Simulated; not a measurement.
# Where the states of 1T-ZnBr₂ monolayer lie

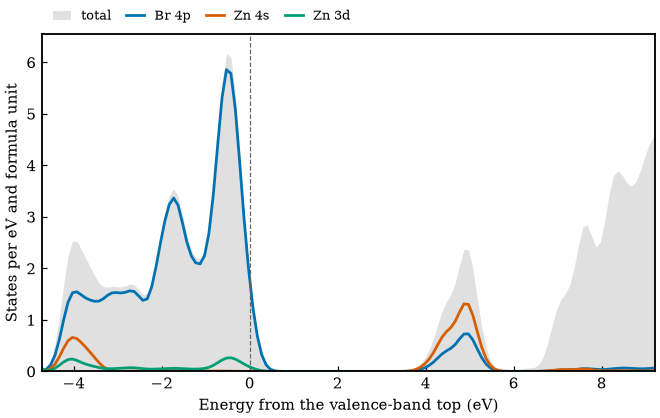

1T-ZnBr₂ monolayer, with a = 3.733 Å in the plane. Calculated with the r²SCAN functional (a plane-wave cutoff of 500 eV and 8 × 8 × 1 k-points). The curves are smoothed (Gaussian, σ = 0.18 eV). Zero is the top of the valence band. Much of the empty weight without a curve is what the projection leaves unassigned; the run counts them as Zn 4p, though other empty shells have a part in them.

At the top of the valence band, within 1 eV of its edge, the states are almost purely Br 4p (95 %). The gap is 4.1 eV wide. The highest peak of filled states in the plot, at about −0.5 eV, is almost purely Br 4p (95 %).

r²SCAN as a rule gives too small a gap.

Measured cost: 16 s on 2 threads of Arm Neoverse V2, shared host (SCF, states at listed k-points, fields at the nuclei and DOS, r2SCAN, ZnBr2, 3 atoms, k-mesh 8×8×1, cutoff 500 eV).
